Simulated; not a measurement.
## ZrSeS (model structure): second-harmonic generation and kin

How strongly does ZrSeS (model structure) double the frequency of light? The cell was made here by substitution or stacking, whether or not such a phase is known.

Main program and level: unnamed code; DFT, PBE, plane-wave PAW, default files, scalar-relativistic, independent-particle optical response without local fields.

## (1) The structure

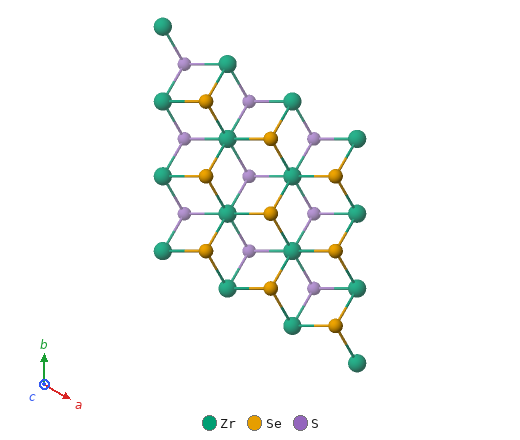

The cell as given, from above (zirconium teal, selenium orange, sulfur purple). 3×3×1 cells are drawn. Some periodic images of atoms are drawn too.

The cell holds 3 atoms: 1 Zr, 1 Se and 1 S. Cell: a = 3.611 Å, b = 3.611 Å, c = 29.845 Å, α = 90.0°, β = 90.0°, γ = 120.0°. All Ti replaced by Zr in a single layer of TiSeS. Vacuum lies along c. The height across the vacuum is the one that the program set for its solve, not the one typed.

## (2) Relaxation

Spectra hang on bond lengths, so the cell is first brought to its minimum.

This step: DFT, PBE, plane-wave PAW, default files, scalar-relativistic, relaxation.

The input, input.yaml:

```yaml
crystal:
  lattice:
    - [3.61058387, 0.0, 0.0]
    - [-1.80529194, 3.12685736, 0.0]
    - [0.0, 0.0, 18.92030911]
  atoms:
    - { symbol: Zr, position: [0.0, 0.0, 0.49288607] }
    - { symbol: Se, position: [0.66666667, 0.33333333, 0.57988003] }
    - { symbol: S, position: [0.33333333, 0.66666667, 0.42011997] }
  periodic: [true, true, false]
kpoints:
  mp_grid: { grid: [9, 9, 1] }
scf:
  occupations: { method: fermi_dirac, width: 0.05 }
hamiltonian:
  xc: pbe
  pseudopotentials: { kind: paw }
output:
  forces: true
  stress: true
relax:
  f_tol: 0.02
  max_steps: 50
  cell: {}
```

Started as:

```console
dft run input.yaml --threads 4 --pin off --max-ram 8192MiB --backend cpu --events-out ev --progress --plain --runs-dir out
```

Numbers of over 12 decimals in the logs are rounded to 6 here.

Log:

```text
[...]
F+E_penalty+E_count = -10559.35881468 eV   max|allowed force component| = 4.915e-3 eV/Å   (the final SCF, on the basis selected at the relaxed cell)
  cell:  # Å, volume = 361.8170 Å³
    - [3.741453, 2.9913847288998984e-9, 0]
    - [-1.870727, 3.240194, 0]
    - [0, 0, 29.845419]
  atoms:
    - { symbol: Zr, position: [-2.1015503545676866e-19, -1.0507751772838568e-19, 0.312660] }
    - { symbol: Se, position: [0.666667, 0.333333, 0.367571] }
    - { symbol: S, position: [0.333333, 0.666667, 0.266174] }
[key lines of the parts left out:]
SCF converged after 9 iterations
Free energy (F): -10559.358815 eV
Fermi energy:    -5.518600 eV
P = ½ c Tr σ = 0.0098 N/m
```

Wall time 15 s (4 threads of Intel Xeon Platinum 8259CL at 2.50GHz (Skylake/Cascade Lake), shared host); peak memory 0.69 GiB.

With the open boundary the program solves in a cell lengthened to 29.8 Å along the normal; volumes below are of that cell.

Step by step:

| step | energy less that of the first step (eV) | largest force component (eV/Å) | volume (Å³) |
| --- | --- | --- | --- |
| 1 | 0.0000 | 0.8399 | 336.95 |
| 2 | -0.0784 | 0.8705 | 359.49 |
| 3 | -0.1256 | 0.0802 | 366.43 |
| 4 | -0.1286 | 0.0273 | 362.33 |
| 5 | -0.1286 | 0.0048 | 361.82 |
| 6* | -0.1293 | 0.0049 | 361.82 |

Relaxation steps marked * repeat the geometry before them on a plane-wave basis chosen anew for their cell, so energy and pressure can jump there.

Forces are held to the 6 operations that the run works with; a distortion that breaks them can't arise in this run.

| cell as run | before | after | change |
| --- | --- | --- | --- |
| a (Å) | 3.611 | 3.741 | +3.6 % |
| b (Å) | 3.611 | 3.741 | +3.6 % |

Final coordinates:

```xyz
3
Lattice="3.7415 0.0000 0.0000 -1.8707 3.2402 0.0000 0.0000 0.0000 29.8454" Properties=species:S:1:pos:R:3
Zr    0.0000    0.0000    9.3315
Se    1.8707    1.0801   10.9703
S     0.0000    2.1601    7.9441
```

The relaxation ends with a largest force component of 0.0049 eV/Å.

## (3) Ground state and bands

The self-consistent density comes first; it also tells whether there is a gap, which decides the occupations and the need for a Drude term.

This step: DFT, PBE, plane-wave PAW, default files, scalar-relativistic, ground state.

The input, input.yaml:

```yaml
crystal:
  lattice:
    - [3.7414533623, 3.0e-09, 0.0]
    - [-1.8707266837, 3.2401936573, 0.0]
    - [0.0, 0.0, 29.8454194373]
  atoms:
    - { symbol: Zr, position: [0.0, 0.0, 0.3126602283] }
    - { symbol: Se, position: [0.6666666667, 0.3333333333, 0.367571236] }
    - { symbol: S, position: [0.3333333333, 0.6666666667, 0.2661739287] }
  periodic: [true, true, false]
kpoints:
  mp_grid: { grid: [8, 8, 1] }
  band_path:
    path:
      - [0.0, 0.0, 0.0]
      - [0.5, 0.0, 0.0]
      - [0.33333333, 0.33333333, 0.0]
      - [0.0, 0.0, 0.0]
    npoints: 20
scf:
  occupations: { method: fermi_dirac, width: 0.05 }
  n_extra_bands: 7
hamiltonian:
  xc: pbe
  pseudopotentials: { kind: paw }
output:
  forces: true
  stress: true
  populations: true
  write_bands: true
```

Log:

```text
[...]
Crystal: 3 atoms, lattice volume = 361.817 Å³
Basis set: ecut = 420 eV, 7131 PW (Γ), exchange–correlation on 54×54×400 points (8 copies of the dense FFT grid, shifted against one another)
Bands: 24, of which v1, the nominal top of the filled ones, is band 17 counted from 1 (16 counted from 0)
[...]
k-points: 10 of 64 (time reversal used)
[...]
SCF 1 converged in 8 iterations: F = -10559.357278 eV  dr2 = 1.24e-8
[...]
SCF converged after 8 iterations
Free energy (F): -10559.357278 eV
[...]
Fermi energy:    -5.516385 eV
[...]
```

Run time: 7.7 s. Hardware: 4 threads; peak memory 0.82 GiB; 29 s of CPU time.

Numbers from this step:

* free energy: -10559.3573 eV
* Fermi energy: -5.516 eV
* gap by band count: 0.7345 eV
* electrons: 34
* symmetry operations: 6
* gap on the path: 0.7345 eV
* least direct gap on the path: 1.259 eV

There is a gap, 0.73 eV on the path. The cell is left with forces up to 0.01 eV/Å after its relaxation.

## (4) Spectrum

With the density converged, the vertical transitions are summed over the zone.

This step: DFT, PBE, plane-wave PAW, default files, scalar-relativistic, independent-particle optical response without local fields.

input.yaml, the sections that differ from step 3:

```yaml
kpoints:
  mp_grid: { grid: [8, 8, 1] }
scf:
  occupations: { method: fixed }
output:
  optics:
    e_range: [0, 15]
    de: 0.05
    sigma: 0.1
    nscf_kmesh: { grid: [15, 15, 1] }
    bands: { spectra_wanted_up_to: 15 }
# crystal, hamiltonian: as in step 3
```

Log:

```text
[...]
Crystal: 3 atoms, lattice volume = 361.817 Å³
Basis set: ecut = 420 eV, 7131 PW (Γ)
Bands: 21, of which v1, the nominal top of the filled ones, is band 17 counted from 1 (16 counted from 0)
Symmetry: 6 space group operations
[...]
k-points: 10 of 64 (time reversal used)
[...]
SCF iter   1: F=—  HF=-10559.358267 eV  |F-HF|=—  |Δ(HF+E_count)|=         —  Δρ=8.87e-4  dr2=1.64e-2  ethr=1.77e-3  ⟨swp⟩=6.6  Hψ=1102  notcnv=0  defer=20
[...]
SCF iter  13: F=-10559.357337 eV  HF=-10559.357337 eV  |F-HF|=3.64e-12  |Δ(HF+E_count)|=  1.46e-11  Δρ=1.18e-8  dr2=4.01e-13  ethr=1.00e-12  ⟨swp⟩=2.5  Hψ=571  notcnv=0
SCF 1 converged in 13 iterations: F = -10559.357337 eV  dr2 = 4.01e-13
[...]
NSCF: frozen V_eff on 27 k-points
[...]
output.optics: what the bands over the 78 summed would add to eps1, eps2 and the energy-loss function is held between a lower and an upper bound (5 Lanczos steps). eps1, eps2 and their loss function (loss_summed_bands) are given on every row as the summed bands alone make them. Along an axis, on a row where the two bounds hold the loss function to about 1 % of the greater of itself and 0.5 % of |1/eps|, its cell (loss_completed) is given, with the completed eps1 and eps2 that it is formed of (a cell that is left empty reads nan in the table and null in the record). The two bounds hold it so along every axis on all 301 rows up to 15.000 eV. [rest of the remark cut]
SCF converged after 13 iterations
Free energy (F): -10559.357337 eV
[...]
Internal energy: -10559.357337 eV  (E = F + TS)
E sigma→0 (E₀):  -10559.357337 eV
Fermi energy:    -5.866448 eV
[...]
--- Band table (eV; the first three rows and the last of 10) ---
  k-point 0: bands = [... 13 lower, -8.7058, -6.9783, -5.8664, -5.8664, -4.6072, -4.6072, -3.8052, -1.1428]
  k-point 1: bands = [... 13 lower, -8.6323, -6.9384, -6.6156, -6.2888, -4.5435, -4.1083, -3.5389, -1.7977]
  k-point 2: bands = [... 13 lower, -8.5114, -8.2548, -6.7536, -6.6127, -4.7974, -3.4853, -3.1790, -1.8514]
  k-point 9: bands = [... 13 lower, -8.7964, -8.0287, -8.0110, -7.5407, -4.0581, -3.3115, -3.0509, -1.4570]
```

Run time: 49 s. Hardware: 4 threads; peak memory 1.6 GiB.

In the SCF lines HF is the Harris–Foulkes energy and dr2 the Hartree energy of the density residual, in eV; the loop may stop once dr2 is under the threshold and the program's other checks hold. Hψ counts applications of the Hamiltonian.

Numbers from this step:

| Quantity | Value |
| --- | --- |
| static polarisability along x | 6.470 Å |
| onset (0.5 % absorbance, or the direct gap if higher) | 1.259 eV |
| strongest absorbance peak | 1.940 eV |
| peak absorbance | 18.85 % |
| least direct gap on the mesh | 1.259 eV |
| bands summed | 78 |
| spectra valid up to | 21.22 eV |
| program's estimate of the k-sum error in Im epsilon | 0.05 % |
| electrons in the f-sum | 20.93 |

The absorbance of the free sheet, E ∥ x or y has structure finer than the step of the table below, so its rows give means over 1 eV, whole bins alone (the curve runs from 0 to 15 eV). Peaks (eV: height): 1.9: 18.8, 4.0: 8.95, 5.4: 17.8, 7.3: 9.12, 8.7: 12.6, 12.2: 10.9.

Table of absorbance of the free sheet, E ∥ x or y by photon energy; means over each step:

| photon energy (eV) | absorbance of the free sheet, E ∥ x or y (%) |
| --- | --- |
| 1 | 0.883 |
| 2 | 10.3 |
| 3 | 3.29 |
| 4 | 7.08 |
| 5 | 15.2 |
| 6 | 12.9 |
| 7 | 7.23 |
| 8 | 7.29 |
| 9 | 9.61 |
| 10 | 8.74 |
| 11 | 7.60 |
| 12 | 8.70 |
| 13 | 7.58 |
| 14 | 5.33 |

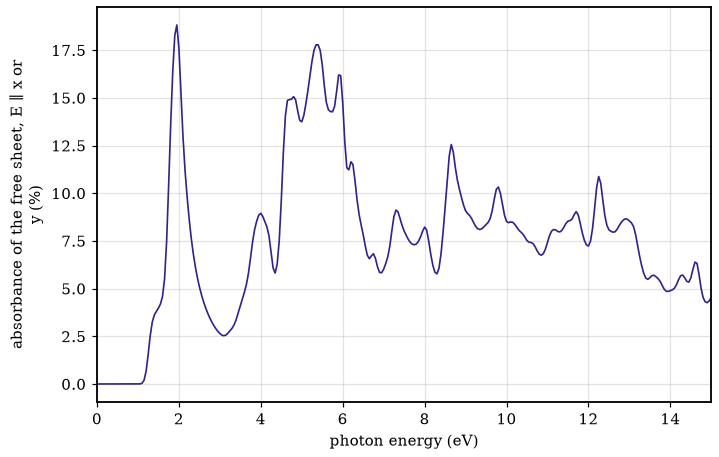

Absorbance of the free sheet, E ∥ x or y against photon energy.

## (5) Second-order susceptibility

Perturbation theory gives the static χ(2) as a third derivative of the energy, with local fields and without empty bands; it vanishes with a centre of inversion.

This step: DFT, PBE, plane-wave PAW, default files, scalar-relativistic, static second-order response by perturbation theory.

input.yaml: that of step 4 with these lines changed.

```diff
@@ -17,8 +17,3 @@
   pseudopotentials: { kind: paw }
-output:
-  optics:
-    e_range: [0, 15]
-    de: 0.05
-    sigma: 0.1
-    nscf_kmesh: { grid: [15, 15, 1] }
-    bands: { spectra_wanted_up_to: 15 }
+dielectric:
+  raman: true
```

Log:

```text
[...]
Crystal: 3 atoms, lattice volume = 361.817 Å³
Basis set: ecut = 420 eV, 7131 PW (Γ), exchange–correlation on 54×54×400 points (8 copies of the dense FFT grid, shifted against one another)
Bands: 21, of which v1, the nominal top of the filled ones, is band 17 counted from 1 (16 counted from 0)
[...]
k-points: 21 of 64 (irreducible under 2 space group operations, time reversal used)
[...]
SCF 1 converged in 10 iterations: F = -10559.357273 eV  dr2 = 1.35e-11
[...]
DFPT response loops at Γ: preconditioner auto → none (the input reference at scf.mixing.eps_inf says where Resta's filter doesn't serve); β = 0.50; Broyden in place of MSR1
[...]
Bands: 18, of which v1, the nominal top of the filled ones, is band 17 counted from 1 (16 counted from 0)
k-points: 136
[...]
SCF 1 converged in 7 iterations: F = -10559.354749 eV  dr2 = 7.93e-11
[...]
SCF converged after 10 iterations
Free energy (F): -10559.357273 eV
[...]
Fermi energy:    -5.866523 eV
[...]
ε∞ (high-frequency dielectric tensor):
[...]
α∞ (the layer's polarisability for a field applied outside it; Å, Gaussian; ε∞ is over the cell's 29.845 Å):
[...]
solved inside a basis spanned on kpoints, on 16×16×2 k-points transformed towards the longest dipole: ε∞ is read to err by 1.3e-2, Z* by 6.1e-2 e (field_mesh: kpoints solves on kpoints); Z* is corrected for what the basis lacks
[...]
```

Elapsed: 9.7 min, on 4 threads; peak memory 2.8 GiB.

This step gave:

```
largest chi(2) component at low energy : 169.7 nm pm/V
```

Static second-order susceptibility; symmetry ties some of these components together, cell value times cell height. Chi2, by row:

| component | χ(2) (nm·pm/V) |
| --- | --- |
| xxy | 169.7 |
| xxz | 8.8 |
| yyy | -169.7 |
| yyz | 8.8 |

## (6) Results

```
gap on the path                                                      : 0.735 eV
least direct gap on the path                                         : 1.26 eV
static polarisability along x                                        : 6.47 Å
onset (0.5 % absorbance, or the direct gap if higher)                : 1.26 eV
strongest absorbance peak                                            : 1.94 eV
peak absorbance                                                      : 18.9 %
largest chi(2) component at low energy (second-order susceptibility) : 170 nm pm/V
```

The largest component at low energy is 170 nm pm/V. In the base spectrum excitons and phonon-assisted transitions are missing, and so are local fields; PBE gaps are as a rule too small, which pulls the onset down and the polarisability up. In the base run ε includes the program's bounded estimate of what the bands above those summed add. In the base run the cell is 29.8 Å high, and the in-plane polarisability is (ε − 1) times that height over 4π; a run in another cell uses its own height.

[Logs are printed without paths, hosts, clocks, repeated set-up lines and the standing remarks that a program may print on its own settings, such as how far it seeks lower states.]

[Hosts, paths, dates, database ids (printed as entryN), source tags and the programs' standing remarks are cut or masked in the printed files.]
